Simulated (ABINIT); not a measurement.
# LaWN3 (R3m): RPA correlation energy against the basis, part 2 of 2

Wanted: RPA correlation energy of LaWN3 (R3m), with cost.

ABINIT 10.8.3; PBEsol and many-body steps on it, plane waves.

So far. Step 2 (Empty states on the mesh, 2×2×2 mesh, 237 bands): On this mesh the gap is 0.899 eV. Step 3 (RPA energy: 2×2×2 mesh, 52 bands, screening to 43.5 eV): Local fields lower ε∞ by 9 %. On a Γ-centred mesh this coarse the value itself is usually too large, while a short band sum pulls it down.

### 5. RPA energy: 2×2×2 mesh, 148 bands, screening to 108.8 eV

Level of this step: RPA screening on PBEsol, plane waves, norm-conserving pseudopotentials (ABINIT).

Contents of run.abi:

```
acell 3*1.0 Angstrom
rprim 
  2.851274172693 1.646183911121 2.354208060912
  -2.851274172693 1.646183911121 2.354208060912
  -0.000000000000 -3.292367822292 2.354208060877
ntypat 3
znucl 57 74 7
natom 5
typat 1 2 3 3 3
xred 
  0.045418000000 0.045418000000 0.045418000000
  0.550814000000 0.550814000000 0.550814000000
  0.086918000000 0.595930000000 0.595930000000
  0.595930000000 0.595930000000 0.086918000000
  0.595930000000 0.086918000000 0.595930000000
pp_dirpath "pseudos"
pseudos "La.upf, W.upf, N.upf"
ecut 50
ngkpt 2 2 2
nshiftk 1
shiftk 0 0 0
kptopt 1
chksymbreak 0
istwfk *1
occopt 1
irdwfk 1
optdriver 3
nband 148
ecuteps 4
inclvkb 2
awtr 1
symchi 1
gwcalctyp 1
nfreqre 0
nfreqim 8
gwrpacorr 1
indata_prefix "in"
outdata_prefix "out"
tmpdata_prefix "tmp"
```

On the command line:

```bash
OMP_NUM_THREADS=1 mpirun -n 4 abinit run.abi > log
```

Numbers of over 12 decimals in the logs are rounded to 6 here.

Output:

```text
.Version 10.8.3 of ABINIT. v10.8.2 released Aug 2026.

 Symmetries : space group R3 m (#160); Bravais hR (rhombohedral)
[... echo of the input left out ...]
== DATASET  1 ==================================================================
-   mpi_nproc: 4, omp_nthreads: 1 (-1 if OMP is not activated)

--- !DatasetInfo
iteration_state: {dtset: 1, }
dimensions: {natom: 5, nkpt: 4, mband: 148, nsppol: 1, nspinor: 1, nspden: 1, mpw: 7604, }
cutoff_energies: {ecut:  50.0, pawecutdg:  -1.0, }
[...]
[... chi0 elements left out ...]
  [... further frequencies ...]

 For q-point:  0.000010 0.000020 0.000030
  dielectric constant =   9.5815
  dielectric constant without local fields =  10.7611

  Average fulfillment of the sum rule on Im[epsilon] for q-point    1 :     78.66  [%]
[... wings left out ...]
  q-point number  2        q = ( 0.500000, 0.000000, 0.000000) [r.l.u.]
--------------------------------------------------------------------------------
[... chi0 elements left out ...]
  [... further frequencies ...]

  Average fulfillment of the sum rule on Im[epsilon] for q-point    2 :     85.37  [%]

 [... 2 further q-points ...]
```

The job ended after 26 s (4 MPI ranks of Arm Neoverse V1, shared host; peak memory 1.1 GiB).

This step gave:

* ε∞ with local fields, on this mesh, along the program's q direction: 9.582
* the same without local fields: 10.76
* plasma frequency: 28.84 eV
* plane waves in the screening matrix: 173
* RPA correlation energy: -46.12 eV

### 6. RPA energy: 2×2×2 mesh, 217 bands, screening to 144.2 eV

Changes to run.abi since step 5:

```diff
@@ -27,4 +27,4 @@
 optdriver 3
-nband 148
-ecuteps 4
+nband 217
+ecuteps 5.3
 inclvkb 2
```

Output:

```text
.Version 10.8.3 of ABINIT. v10.8.2 released Aug 2026.

 Symmetries : space group R3 m (#160); Bravais hR (rhombohedral)
[... echo of the input left out ...]
== DATASET  1 ==================================================================
-   mpi_nproc: 4, omp_nthreads: 1 (-1 if OMP is not activated)

--- !DatasetInfo
iteration_state: {dtset: 1, }
dimensions: {natom: 5, nkpt: 4, mband: 217, nsppol: 1, nspinor: 1, nspden: 1, mpw: 7604, }
cutoff_energies: {ecut:  50.0, pawecutdg:  -1.0, }
[...]
[... chi0 elements left out ...]
  [... further frequencies ...]

 For q-point:  0.000010 0.000020 0.000030
  dielectric constant =   9.5716
  dielectric constant without local fields =  10.7638

  Average fulfillment of the sum rule on Im[epsilon] for q-point    1 :     86.97  [%]
[... wings left out ...]
  q-point number  2        q = ( 0.500000, 0.000000, 0.000000) [r.l.u.]
--------------------------------------------------------------------------------
[... chi0 elements left out ...]
  [... further frequencies ...]

  Average fulfillment of the sum rule on Im[epsilon] for q-point    2 :     91.69  [%]

 [... 2 further q-points ...]
```

Elapsed: 45 s, on 4 MPI ranks; peak memory 1.2 GiB; 3 min of CPU time.

This step gave:

```
ε∞ with local fields, on this mesh, along the program's q direction : 9.572
the same without local fields                                       : 10.76
plasma frequency                                                    : 28.84 eV
plane waves in the screening matrix                                 : 251
RPA correlation energy                                              : -52.7415 eV
```

### 7. RPA energy: 2×2×2 mesh, 89 bands, screening to 136.1 eV, 14 frequencies

Changes to run.abi since step 6:

```diff
@@ -27,4 +27,4 @@
 optdriver 3
-nband 217
-ecuteps 5.3
+nband 89
+ecuteps 5
 inclvkb 2
@@ -34,3 +34,3 @@
 nfreqre 0
-nfreqim 8
+nfreqim 14
 gwrpacorr 1
```

Output:

```text
.Version 10.8.3 of ABINIT. v10.8.2 released Aug 2026.

 Symmetries : space group R3 m (#160); Bravais hR (rhombohedral)
[... echo of the input left out ...]
== DATASET  1 ==================================================================
-   mpi_nproc: 4, omp_nthreads: 1 (-1 if OMP is not activated)

--- !DatasetInfo
iteration_state: {dtset: 1, }
dimensions: {natom: 5, nkpt: 4, mband: 89, nsppol: 1, nspinor: 1, nspden: 1, mpw: 7604, }
cutoff_energies: {ecut:  50.0, pawecutdg:  -1.0, }
[...]
[... chi0 elements left out ...]
  [... further frequencies ...]

 For q-point:  0.000010 0.000020 0.000030
  dielectric constant =   9.5447
  dielectric constant without local fields =  10.7481

  Average fulfillment of the sum rule on Im[epsilon] for q-point    1 :     59.50  [%]
[... wings left out ...]
  q-point number  2        q = ( 0.500000, 0.000000, 0.000000) [r.l.u.]
--------------------------------------------------------------------------------
[... chi0 elements left out ...]
  [... further frequencies ...]

  Average fulfillment of the sum rule on Im[epsilon] for q-point    2 :     71.03  [%]

 [... 2 further q-points ...]
```

Run time: 22 s. Hardware: 4 MPI ranks; peak memory 0.97 GiB; 89 s of CPU time.

This step gave:

```
ε∞ with local fields, on this mesh, along the program's q direction : 9.545
the same without local fields                                       : 10.75
plasma frequency                                                    : 28.84 eV
plane waves in the screening matrix                                 : 251
RPA correlation energy                                              : -39.61 eV
```

### 8. The rungs together

Times are wall times on 4 MPI ranks of Arm Neoverse V1, shared host, good to a factor of about two.

```tsv
bands	cutoff (eV)	plane waves	frequencies	E_c (eV/atom)	time
52	43.5	33	8	-3.931	8.6 s
89	70.7	81	8	-6.863	15 s
148	108.8	173	8	-9.225	26 s
217	144.2	251	8	-10.548	45 s
89	136.1	251	14	-7.921	22 s
```

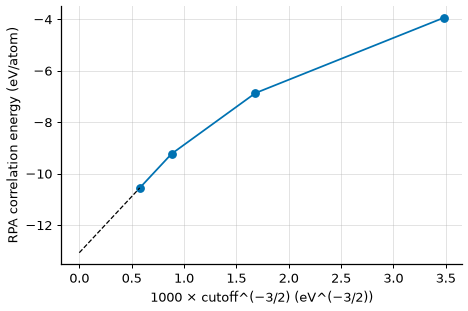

Correlation energy against the cutoff to the power −3/2; dashed, the line to the limit.

### 9. What came out

```
2×2×2 mesh, 52 bands, screening to 43.5 eV   : -3.931 eV/atom
2×2×2 mesh, 89 bands, screening to 70.7 eV   : -6.863 eV/atom
2×2×2 mesh, 148 bands, screening to 108.8 eV : -9.225 eV/atom
2×2×2 mesh, 217 bands, screening to 144.2 eV : -10.548 eV/atom
limit by the two highest rungs               : -13.07 eV/atom
```

**Reading.** Rows off the diagonal of bands and cutoff are checks and stay out of the ladder. The energy is still falling: −1.324 eV/atom over the last rung. A line in cutoff^(−3/2) puts the limit near -13.07 eV/atom, 24 % beyond the top rung; the pair below gives -11.82, so the estimate is rough. The value holds the valence electrons of these pseudopotentials alone, on one mesh; differences between structures converge far faster than the total.

[Paths, hosts, dates, memory and timing lines, banners, echoed tables and standing remarks are left out of the program output.]

[Logs are printed without paths, hosts, clocks, repeated set-up lines and the standing remarks that a program may print on its own settings, such as how far it seeks lower states.]

[Runs of the session that timed out or met a known fault of the program may be left out.]

[Hosts, paths, dates, database ids (printed as entryN), source tags and the programs' standing remarks are cut or masked in the printed files.]

[G0W0 gaps are taken among the corrected bands and points alone; a level outside them can change the order at an edge.]

[Where the unnamed code stands beside ABINIT at settings called matched, ABINIT's density can come from a denser mesh and the files from another edition; pairs whose starting gaps differed by over 0.03 eV were left out, so agreement reads better than it is.]
